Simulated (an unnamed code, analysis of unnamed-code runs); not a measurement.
# Cost and accuracy of the excitation energy of V_O (site 2) in Li₃VO₄ (Pmn2_1)

How far must the settings be pushed before the excitation energy of V_O (site 2) (+1) in Li₃VO₄ (Pmn2_1) settles, and what does each step cost?

Plane-wave PAW DFT in the unnamed code at the zone centre of each supercell. One electron is moved between two levels of one spin (ΔSCF); ground and excited state are relaxed, and both are solved on the line between the minima. Times come from shared hosts of several kinds and count the ground-state single point, the excited relaxation and the points of the line. Some times hold points that did not converge. These are calculated values, not measurements.

The structures are local minima reached from one kind of start; other sites or distortions can lie lower, and none is compared here.

**1. Size of the cell**

Images of the defect overlap, and the zone centre samples the host's bands coarsely; both fade as cells grow, though unevenly, since the sampling depends on the cell's shape. All at LDA, 420 eV.

```
host atoms (repeat)  relaxed energy (eV)  up (eV)  down (eV)  ΔQ (amu½ Å)      S     wall time × threads                         note
         32 (7.2 Å)                1.316    1.592      1.048         1.82      -     49 s × 4, 16 points                             
         64 (9.5 Å)                1.312    1.575      1.055         1.75      -  2.3 min × 4, 16 points                             
        128 (9.6 Å)                1.302    1.565      1.045         1.81      -   30 min × 4, 16 points                             
       256 (14.4 Å)                1.298    1.571      0.984         3.18  19.92   96 s (GPU), 10 points  much other ΔQ, not compared
```

Over cells of 32 to 128 atoms the excitation energy lies between 1.302 and 1.316 eV, ends at 1.302 and is within about 0.02 eV of the last value from 32 atoms on.

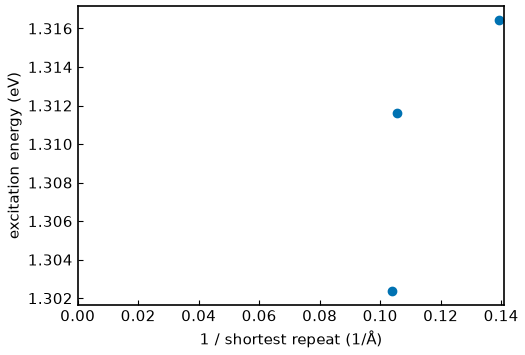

The excitation energy against the inverse repeat of the cell.

**2. Functional**

Each functional has its own host cell and relaxed structures. 64 host atoms. r2SCAN runs at 500 eV.

```
functional  relaxed energy (eV)  up (eV)  down (eV)  ΔQ (amu½ Å)     S     wall time × threads  note
    r2SCAN                1.257    1.488      1.044         1.32  6.77  9.4 min × 4, 16 points      
       LDA                1.312    1.575      1.055         1.75     -  2.3 min × 4, 16 points      
    PBEsol                1.318    1.569      1.083         1.44  7.73  4.8 min × 4, 10 points
```

The functionals span 0.061 eV, from r2SCAN (1.257) to PBEsol (1.318).

**3. Outcome**

```json
{
 "excitation energy, largest cell compared (128 atoms, LDA)": "1.302 eV",
 "spread over these functionals, unmarked rows": "0.061 eV"
}
```

Among the unmarked rows shown, the excitation energy spans, largest first: the local or semilocal functional (0.061 eV) and the cell (size and shape) (0.014 eV). Each range rests on a few rows, one of which can set it, so near ranges are not ranked by this. With the marked rows counted, the ranges are: size of the cell 0.019 eV; the order can then change. S is the Huang–Rhys factor of the ground-state curve, from a fit with one mode; it is left blank where a test flagged a change of state along the line, and that test can miss small changes or flag harmless ones. One determinant. No multiplets, no spin–orbit coupling. Marked rows are left out of the comparisons; which of the structures lies lower wasn't compared. 6 more set-ups of this series ran and are not shown (cell of 96 atoms, cutoff 280, cutoff 340, cutoff 700, ladder hybrids, cutoff 520): failed, did not pass the tests of state used here, repeated a row, stood alone in its kind, or finished and is held back. With them the ranges can be wider and the order can change.

Wall times in the study that this comes from, which may hold more runs than are used here (unnamed code), on shared hosts:

| run | level | formula | atoms | charge | k-mesh | cutoff | hardware | runs | wall time |
| --- | --- | --- | --- | --- | --- | --- | --- | --- | --- |
| cell relaxation | PBEsol | Li3VO4 | 16 | 0 | 5×5×6 | 420 eV | 4 threads of Arm Neoverse V2 | 1 | 51 s |
| relaxation of atoms | PBEsol, spin-polarised | Li24V8O31 | 63 | +1 | 1×1×1 | 420 eV | 4 threads of Arm Neoverse V1 | 1 | 77 s |
| relaxation of atoms | PBEsol | Li3VO4 | 64 | 0 | 1×1×1 | 420 eV | 4 threads of Arm Neoverse V1 | 1 | 16 s |
| SCF and fields at the nuclei, from a saved state | PBEsol, spin-polarised | Li24V8O31 | 63 | +1 | 1×1×1 | 420 eV | 4 threads of Arm Neoverse V1 | 1 | 15 s |
| SCF, from a saved state | PBEsol | Li24V8O31 | 63 | 0 | 1×1×1 | 420 eV | 4 threads of Arm Neoverse V1 | 1 | 7.9 s |
| write-host-input (post-processing) | PBEsol | Li3VO4 | 16 | 0 | – | – | 4 threads of Arm Neoverse V1 | 1 | 0.54 s |
| SCF | PBEsol | Li3VO4 | 64 | 0 | 1×1×1 | 420 eV | 4 threads of Arm Neoverse V1 | 1 | 8.8 s |
| SCF and bands | PBEsol | Li3VO4 | 16 | 0 | 5×5×6 | 420 eV | 4 threads of Arm Neoverse V1 | 1 | 63 s |
| place-levels (post-processing) | PBEsol | Li24V8O31 | 63 | 0 | – | – | 4 threads of Arm Neoverse V1 | 1 | 0.17 s |
| SCF, from a saved state | PBEsol, spin-polarised | Li24V8O31 | 63 | +1 | 1×1×1 | 420 eV | 4 threads of Arm Neoverse V1 | 12 | 3.8 to 29 s each |
| relaxation of atoms, from a saved state | PBEsol, spin-polarised | Li24V8O31 | 63 | +1 | 1×1×1 | 420 eV | 4 threads of Arm Neoverse V1 | 1 | 95 s |
| DFPT phonons | PBEsol | Li3VO4 | 16 | 0 | 4×5×5 | 420 eV | 4 threads of Intel Xeon 6975P-C (Granite Rapids) | 1 | 4.5 min |
| SCF | PBEsol | Li3VO4 | 16 to 64 | 0 | 1×1×1 to 5×5×6 | 420 eV | 4 threads of Intel Xeon 6975P-C (Granite Rapids) | 2 | 2.2 to 4.3 s each |
| relaxation of atoms | PBEsol | Li3VO4 | 64 | 0 | 1×1×1 | 420 eV | 4 threads of Intel Xeon 6975P-C (Granite Rapids) | 1 | 12 s |
| SCF | LDA | Li3VO4; Li24V8O31; Li12V4O15 | 16 to 128 | 0 | 1×1×1 to 5×5×6 | 420 eV to 520 eV | 4 threads of Intel Xeon 6975P-C (Granite Rapids) | 10 | 1.1 to 6.2 s each |
| relaxation of atoms | LDA | Li3VO4 | 32 to 128 | 0 | 1×1×1 | 420 eV to 520 eV | 4 threads of Intel Xeon 6975P-C (Granite Rapids) | 6 | 2.7 to 32 s each |
| relaxation of atoms | LDA, spin-polarised | Li24V8O31; Li12V4O15 | 31 to 63 | +1 | 1×1×1 | 420 eV to 520 eV | 4 threads of Intel Xeon 6975P-C (Granite Rapids) | 3 | 9.2 to 38 s each |
| SCF and fields at the nuclei | LDA, spin-polarised | Li24V8O31; Li12V4O15 | 31 to 63 | +1 | 1×1×1 | 420 eV to 520 eV | 4 threads of Intel Xeon 6975P-C (Granite Rapids) | 3 | 5.3 to 16 s each |
| write-host-input (post-processing) | LDA | Li3VO4 | 16 | 0 | – | – | 4 threads of Intel Xeon 6975P-C (Granite Rapids) | 5 | 0.31 to 0.37 s each |
| SCF and bands | LDA | Li3VO4 | 16 | 0 | 5×5×6 | 420 eV to 520 eV | 4 threads of Intel Xeon 6975P-C (Granite Rapids) | 3 | 24 to 32 s each |
| place-levels (post-processing) | LDA | Li24V8O31; Li12V4O15 | 31 to 63 | 0 | – | – | 4 threads of Intel Xeon 6975P-C (Granite Rapids) | 3 | 0.11 to 0.14 s each |
| SCF, from a saved state | LDA, spin-polarised | Li24V8O31; Li12V4O15 | 31 to 63 | +1 | 1×1×1 | 420 eV to 520 eV | 4 threads of Intel Xeon 6975P-C (Granite Rapids) | 56 | 0.63 to 15 s each |
| relaxation of atoms, from a saved state | LDA, spin-polarised | Li24V8O31; Li12V4O15 | 31 to 63 | +1 | 1×1×1 | 420 eV to 520 eV | 4 threads of Intel Xeon 6975P-C (Granite Rapids) | 3 | 11 to 54 s each |
| cell relaxation | LDA | Li3VO4 | 16 | 0 | 5×5×6 | 420 eV | 4 threads of Intel Xeon Platinum 8559C (Emerald Rapids) | 1 | 30 s |
| SCF | LDA | Li3VO4 | 16 to 32 | 0 | 1×1×1 to 5×5×6 | 420 eV | 4 threads of Intel Xeon Platinum 8559C (Emerald Rapids) | 2 | 0.62 to 3.8 s each |
| relaxation of atoms | LDA | Li3VO4 | 32 | 0 | 1×1×1 | 420 eV | 4 threads of Intel Xeon Platinum 8559C (Emerald Rapids) | 1 | 2.9 s |
| relaxation of atoms | LDA, spin-polarised | Li48V16O63 | 127 | +1 | 1×1×1 | 420 eV | 4 threads of Arm Neoverse V1 | 1 | 5.5 min |
| write-host-input (post-processing) | LDA | Li3VO4 | 16 | 0 | – | – | 4 threads of Arm Neoverse V1 | 2 | 0.53 to 0.66 s each |
| relaxation of atoms | LDA | Li3VO4 | 16 | 0 | 2×2×2 | 420 eV | 4 threads of Arm Neoverse V1 | 1 | 3.7 s |
| SCF and fields at the nuclei | LDA, spin-polarised | Li48V16O63 | 127 | +1 | 1×1×1 | 420 eV | 4 threads of Arm Neoverse V1 | 1 | 1.8 min |
| SCF | LDA | Li48V16O63 | 127 | 0 | 1×1×1 | 420 eV | 4 threads of Arm Neoverse V1 | 1 | 37 s |
| SCF and bands | LDA | Li3VO4 | 16 | 0 | 2×2×2 | 420 eV | 4 threads of Arm Neoverse V1 | 1 | 58 s |
| place-levels (post-processing) | LDA | Li48V16O63 | 127 | 0 | – | – | 4 threads of Arm Neoverse V1 | 1 | 0.29 s |
| SCF, from a saved state | LDA, spin-polarised | Li48V16O63 | 127 | +1 | 1×1×1 | 420 eV | 4 threads of Arm Neoverse V1 | 18 | 16 s to 2.7 min each |
| relaxation of atoms, from a saved state | LDA, spin-polarised | Li48V16O63 | 127 | +1 | 1×1×1 | 420 eV | 4 threads of Arm Neoverse V1 | 1 | 7.4 min |
| cell relaxation | r2SCAN | Li3VO4 | 16 | 0 | 5×5×6 | 500 eV | 4 threads of Intel Xeon Platinum 8488C (Sapphire Rapids) | 1 | 55 s |
| SCF | r2SCAN | Li3VO4 | 16 to 64 | 0 | 1×1×1 to 5×5×6 | 500 eV | 4 threads of Intel Xeon Platinum 8488C (Sapphire Rapids) | 3 | 4.7 to 11 s each |
| relaxation of atoms | r2SCAN | Li3VO4 | 64 | 0 | 1×1×1 | 500 eV | 4 threads of Intel Xeon Platinum 8488C (Sapphire Rapids) | 3 | 14 to 31 s each |
| relaxation of atoms | r2SCAN, spin-polarised | Li24V8O31 | 63 | +1 | 1×1×1 | 500 eV | 4 threads of Intel Xeon Platinum 8488C (Sapphire Rapids) | 1 | 2 min |
| write-host-input (post-processing) | r2SCAN | Li3VO4 | 16 | 0 | – | – | 4 threads of Intel Xeon Platinum 8488C (Sapphire Rapids) | 2 | 0.51 to 0.55 s each |
| SCF and fields at the nuclei, from a saved state | r2SCAN, spin-polarised | Li24V8O31 | 63 | +1 | 1×1×1 | 500 eV | 4 threads of Intel Xeon Platinum 8488C (Sapphire Rapids) | 1 | 21 s |
| SCF, from a saved state | r2SCAN | Li24V8O31 | 63 | 0 | 1×1×1 | 500 eV | 4 threads of Intel Xeon Platinum 8488C (Sapphire Rapids) | 1 | 13 s |
| SCF and bands | r2SCAN | Li3VO4 | 16 | 0 | 5×5×6 | 500 eV | 4 threads of Intel Xeon Platinum 8488C (Sapphire Rapids) | 1 | 51 s |
| place-levels (post-processing) | r2SCAN | Li24V8O31 | 63 | 0 | – | – | 4 threads of Intel Xeon Platinum 8488C (Sapphire Rapids) | 1 | 0.18 s |
| SCF, from a saved state | r2SCAN, spin-polarised | Li24V8O31 | 63 | +1 | 1×1×1 | 500 eV | 4 threads of Intel Xeon Platinum 8488C (Sapphire Rapids) | 16 | 4.6 to 39 s each |
| relaxation of atoms, from a saved state | r2SCAN, spin-polarised | Li24V8O31 | 63 | +1 | 1×1×1 | 500 eV | 4 threads of Intel Xeon Platinum 8488C (Sapphire Rapids) | 1 | 2.5 min |
| SCF | LDA | Li3VO4 | 16 to 64 | 0 | 1×1×1 to 5×5×6 | 420 eV | 4 threads of Intel Xeon Platinum 8259CL at 2.50GHz (Skylake/Cascade Lake) | 2 | 2.9 to 11 s each |
| relaxation of atoms | LDA | Li3VO4 | 64 | 0 | 1×1×1 | 420 eV | 4 threads of Intel Xeon Platinum 8259CL at 2.50GHz (Skylake/Cascade Lake) | 1 | 14 s |
| cell relaxation | LDA | Li3VO4 | 16 | 0 | 5×5×6 | 420 eV | 1 × NVIDIA GB200 with 12 threads of Arm Neoverse V2 | 1 | 5.8 s |
| DFPT phonons | PBEsol | Li3VO4 | 16 | 0 | 4×5×5 | 420 eV | 1 × NVIDIA GB200 with 12 threads of Arm Neoverse V2 | 1 | 15 s |
| SCF | LDA | Li3VO4; Li96V32O127 | 16 to 256 | 0 | 1×1×1 to 5×5×6 | 420 eV | 1 × NVIDIA GB200 with 12 threads of Arm Neoverse V2 | 4 | 1.6 to 3.5 s each |
| relaxation of atoms | LDA | Li3VO4 | 32 to 256 | 0 | 1×1×1 to 2×2×2 | 420 eV | 1 × NVIDIA GB200 with 12 threads of Arm Neoverse V2 | 3 | 1.8 to 10 s each |
| relaxation of atoms | LDA, spin-polarised | Li96V32O127 | 255 | +1 | 1×1×1 | 420 eV | 1 × NVIDIA GB200 with 12 threads of Arm Neoverse V2 | 1 | 21 s |
| write-host-input (post-processing) | LDA | Li3VO4 | 16 | 0 | – | – | 12 threads of Arm Neoverse V2 | 2 | 0.47 to 0.57 s each |
| SCF and fields at the nuclei | LDA, spin-polarised | Li96V32O127 | 255 | +1 | 1×1×1 | 420 eV | 1 × NVIDIA GB200 with 12 threads of Arm Neoverse V2 | 1 | 19 s |
| SCF and bands | LDA | Li3VO4 | 16 | 0 | 5×5×6 | 420 eV | 1 × NVIDIA GB200 with 12 threads of Arm Neoverse V2 | 1 | 2.8 s |
| place-levels (post-processing) | LDA | Li96V32O127 | 255 | 0 | – | – | 12 threads of Arm Neoverse V2 | 1 | 0.37 s |
| SCF, from a saved state | LDA, spin-polarised | Li96V32O127 | 255 | +1 | 1×1×1 | 420 eV | 1 × NVIDIA GB200 with 12 threads of Arm Neoverse V2 | 12 | 3.7 to 7.6 s each |
| relaxation of atoms, from a saved state | LDA, spin-polarised | Li96V32O127 | 255 | +1 | 1×1×1 | 420 eV | 1 × NVIDIA GB200 with 12 threads of Arm Neoverse V2 | 1 | 35 s |

Each time is that of one step. Some steps read the files of earlier runs, which need not all be listed here.

[Logs are printed without paths, hosts, clocks, repeated set-up lines and the standing remarks that a program may print on its own settings, such as how far it seeks lower states.]

[Hosts, paths, dates, database ids (printed as entryN), source tags and the programs' standing remarks are cut or masked in the printed files.]
